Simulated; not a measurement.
# Where V_Cs puts its levels in the gap of CsH (Fm-3m), part 2 of 2

Aim: at which Fermi levels does V_Cs in CsH (Fm-3m) change its charge? The model is a cell of 54 host atoms with 1 Cs taken out.

Place-levels on HSE06 runs: charge-transition levels and formation energies with image-charge correction and potential alignment at the atomic sites.

So far. Step 8 (place-levels, PBEsol, a 2×2×2 Γ-centred mesh): Under PBEsol the gap is 2.06 eV, (0/−1) 0.06 eV. Step 9 (Levels against the band edges, HSE06): Under HSE06 the gap is 3.20 eV, (0/−1) 0.00 (with band filling) eV; the stage before (PBEsol, at other k-points) gave a gap of 2.06 eV and levels within 0.06 eV of these.

In doubt: the hybrid run may have settled on a false gap or state (in some of the runs), so the values of those runs are not to be relied on; a hybrid run on one k-point (in some of the runs), which bears on gaps, levels and energies.

## Step 9: Levels against the band edges, HSE06 (continued)

Limit set by the element alone; other compounds of these elements are not counted. Chemical potentials from the elements' reference states: Cs 0.00 eV, H -0.36 eV. Formation energy by charge state (Cs-rich; gap 3.20 eV):

| charge | at valence top (eV) | at conduction bottom (eV) | correction included (eV) |
| --- | --- | --- | --- |
| 0 | 3.24 | 3.24 | -0.06 |
| −1 | 3.24 | 0.04 | 0.46 |

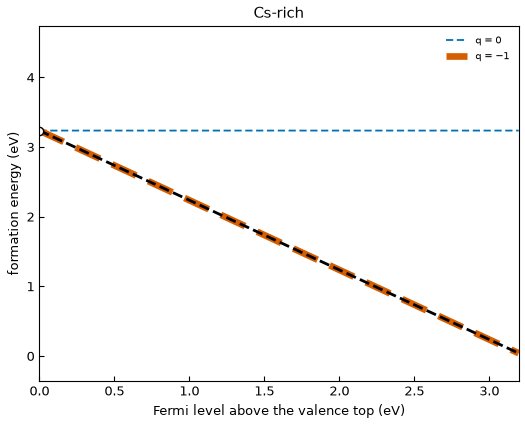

Formation energy against Fermi level; the thick line follows the lowest charge state and circles mark the transition levels.

Limit set by the element alone; other compounds of these elements are not counted. Chemical potentials from the elements' reference states: H 0.00 eV, Cs -0.36 eV. Formation energies (H-rich), with the Fermi level at the valence top and at the conduction bottom (gap 3.20 eV):

| charge | at valence top (eV) | at conduction bottom (eV) | correction included (eV) |
| --- | --- | --- | --- |
| 0 | 2.87 | 2.87 | -0.06 |
| −1 | 2.87 | -0.32 | 0.46 |

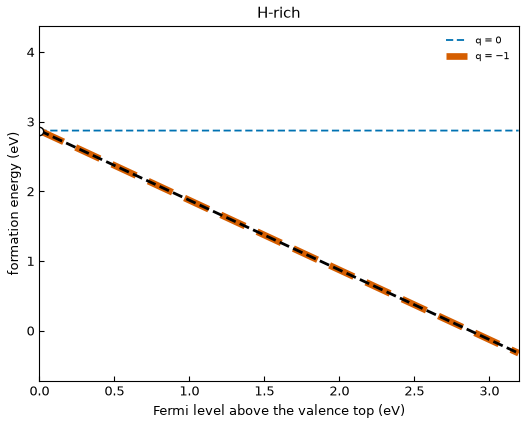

Formation energy against Fermi level; the thick line follows the lowest charge state and circles mark the transition levels.

The charge transition levels (eV, zero at the valence-band top of the host):

|  | conduction bottom | valence top |
| --- | --- | --- |
| V_Cs | 3.20 | 0.00 |

|  | level | energy (eV) |
| --- | --- | --- |
| V_Cs | (0/−1) | 0.00 |

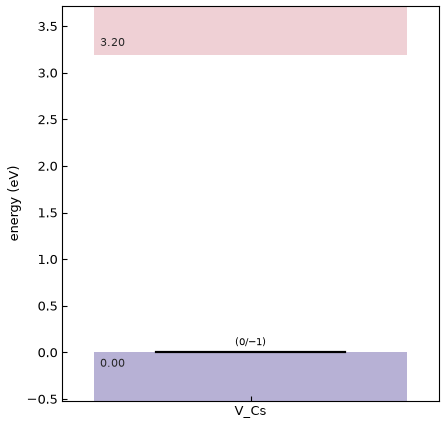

Charge transition levels. Shaded: valence and conduction bands.

## Step 10: A changed set-up

In this try the input is made faulty on purpose, to show what that does.

A choice is tested by changing it alone.

levels.hyb.try.yaml is levels.hyb.yaml with these lines changed:

```diff
+epsilon: 3.3
+static_epsilon: 3.3
```

Started as:

```console
dft place-levels levels.hyb.try.yaml -- --threads 4 --pin off --max-ram 9420MiB
```

Numbers of over 12 decimals in the logs are rounded to 6 here.

Output:

```text
(0/-1) 0.178 eV above the valence edge, 3.017 eV under the conduction edge
formation energy of charge 0: +3.294 eV with the Fermi level at the valence edge
formation energy of charge -1: +3.472 eV with the Fermi level at the valence edge
  edges by hse06, gap 3.196 eV; the host is sampled to repeats of 13.26 Å
[... the lines on each state left out ...]
```

The change: the electronic dielectric constant for relaxed ions.

Levels in eV above the valence top; the changed ones are not the defect's:

|  | gap (eV) | (0/−1) |
| --- | --- | --- |
| changed | 3.20 | 0.18 |
| as set up | 3.20 | 0.00 |

The largest shift is 0.18 eV, band-filling terms included.

## Step 11: The ladder

Levels between neighbouring charges, in eV above each run's own valence top:

|  | gap (eV) | (0/−1) | CPU time a state at this stage (restarts are quicker than cold starts) |
| --- | --- | --- | --- |
| PBEsol on ideal sites, zone centre alone | 2.08 | 0.22 | 61 s |
| PBEsol, zone centre alone (relaxations) | 2.08 | 0.00 | 5.4 min |
| PBEsol, (¼, ¼, ¼) | 2.07 | 0.02 | 3.2 min |
| PBEsol, 2×2×2 shifted mesh | 2.06 | 0.06 | 9.7 min |
| PBEsol, 2×2×2 Γ-centred mesh | 2.06 | 0.06 | 10 min |
| HSE06 on PBEsol structures, zone centre alone | 3.20 | 0.00 | 16 min |

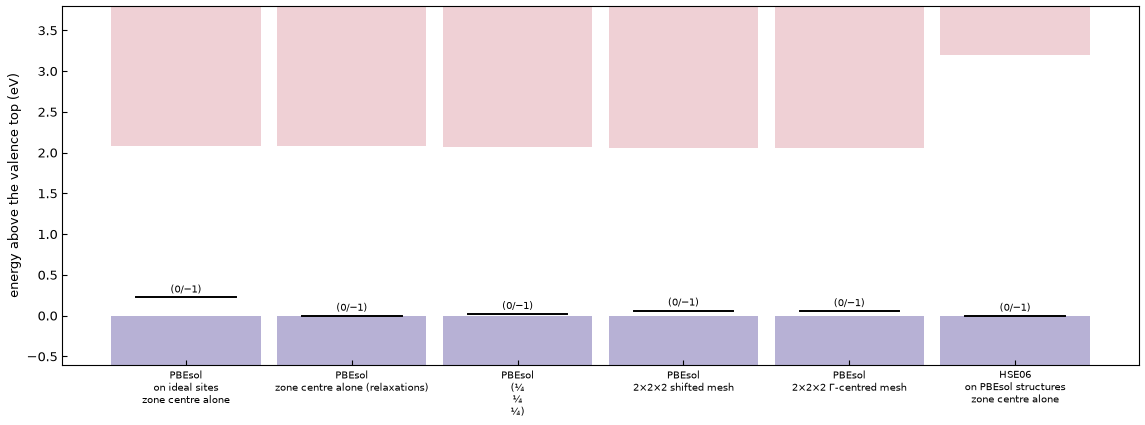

Levels between stable charges at each rung, each against its own band edges (shaded).

## Step 12: What came out

```yaml
gap_of_the_host: 3.20 eV (HSE06)
level_0_minus_1: 0.00 eV above the valence top (-0.06 eV above the valence top without the band-filling term)
lowest_of_the_charges_placed_just_above_the_valence_top_0p02_ev: −1
lowest_of_the_charges_placed_just_below_the_conduction_bottom_0p02_ev: −1
lowest_formation_energy_at_mid_gap_of_the_charges_run_cs_rich: 1.64 eV
lowest_formation_energy_at_mid_gap_of_the_charges_run_h_rich: 1.28 eV
```

What this shows: Of the charges placed (−1 and 0), −1 is the lowest from 0.02 eV above the valence top to 0.02 eV below the conduction bottom, a gap of 3.20 eV. Charges above 0 and below −1 were not placed, so these runs say nothing of levels that involve them. States placed: 0 at 1 μB; −1 at 0 μB. Other spin states or structures, where not listed, weren't placed. The program finds carriers beyond a band edge of the host and adds a band-filling term at charge 0 (-0.06 eV); steps to such a charge show no bound level, and a defect level inside a band would be read the same way. The program doubts the alignment of potentials for at least one state, a sign that the cell is small. Limits: sampling at the zone centre alone can move energies of charged and open-shell states by tenths of an eV or more in cells of this size; spin–orbit coupling, which can matter with heavy atoms, is left out; the structures are those of PBEsol.

Measured cost of this study's runs, whether or not they are used above, all on 4 threads of Arm Neoverse V1, shared host:

| run | level | formula | atoms | charge | k-mesh | cutoff | runs | wall time |
| --- | --- | --- | --- | --- | --- | --- | --- | --- |
| SCF | PBEsol | Cs26H27 | 53 | -1 | 1×1×1 | 420 eV | 1 | 9.2 s |
| SCF | PBEsol, spin-polarised | Cs26H27 | 53 | 0 | 1×1×1 | 420 eV | 1 | 22 s |
| SCF and bands | PBEsol | CsH | 2 | 0 | 3×3×3 to 6×6×6 | 420 eV | 5 | 0.67 to 1.1 s each |
| place-levels (post-processing) | PBEsol | Cs26H27 | 53 | 0 | – | – | 5 | 0.09 to 0.16 s each |
| relaxation of atoms | PBEsol | Cs26H27 | 53 | -1 | 1×1×1 | 420 eV | 1 | 28 s |
| relaxation of atoms | PBEsol, spin-polarised | Cs26H27 | 53 | 0 | 1×1×1 | 420 eV | 1 | 2.3 min |
| SCF, from a saved state | PBEsol | Cs26H27 | 53 | -1 | 1×1×1 to 2×2×2 | 420 eV | 3 | 24 to 93 s each |
| SCF and fields at the nuclei, from a saved state | PBEsol, spin-polarised | Cs26H27 | 53 | 0 | 1×1×1 | 420 eV | 1 | 77 s |
| SCF, from a saved state | PBEsol, spin-polarised | Cs26H27 | 53 | 0 | 2×2×2 | 420 eV | 2 | 3.6 to 3.7 min each |
| SCF, from a saved state | HSE06 | Cs26H27 | 53 | -1 | 1×1×1 | 420 eV | 1 | 1.9 min |
| SCF and fields at the nuclei, from a saved state | HSE06, spin-polarised | Cs26H27 | 53 | 0 | 1×1×1 | 420 eV | 1 | 6.4 min |
| SCF and bands | HSE06 | CsH | 2 | 0 | 3×3×3 | 420 eV | 1 | 25 s |
| place-levels (post-processing) | HSE06 | Cs26H27 | 53 | 0 | – | – | 1 | 0.16 s |
| place-levels (post-processing) (altered settings) | HSE06 | Cs26H27 | 53 | 0 | – | – | 1 | 0.16 s |

Each time is that of one step. Some steps read the files of earlier runs, which need not all be listed here.

[Logs are printed without paths, hosts, clocks, repeated set-up lines and the standing remarks that a program may print on its own settings, such as how far it seeks lower states.]

[Hosts, paths, dates, database ids (printed as entryN), source tags and the programs' standing remarks are cut or masked in the printed files.]

[Where a table of states has a column of steps, it counts the stored structures, which are thinned; the runs took as many ionic steps or more.]

[A defect's name tells the site on which it was built; relaxed atoms can leave that site.]

[For some hosts the program warned that the k-mesh of the response run may be too coarse for force constants and the static dielectric constant; such warnings are not shown here.]
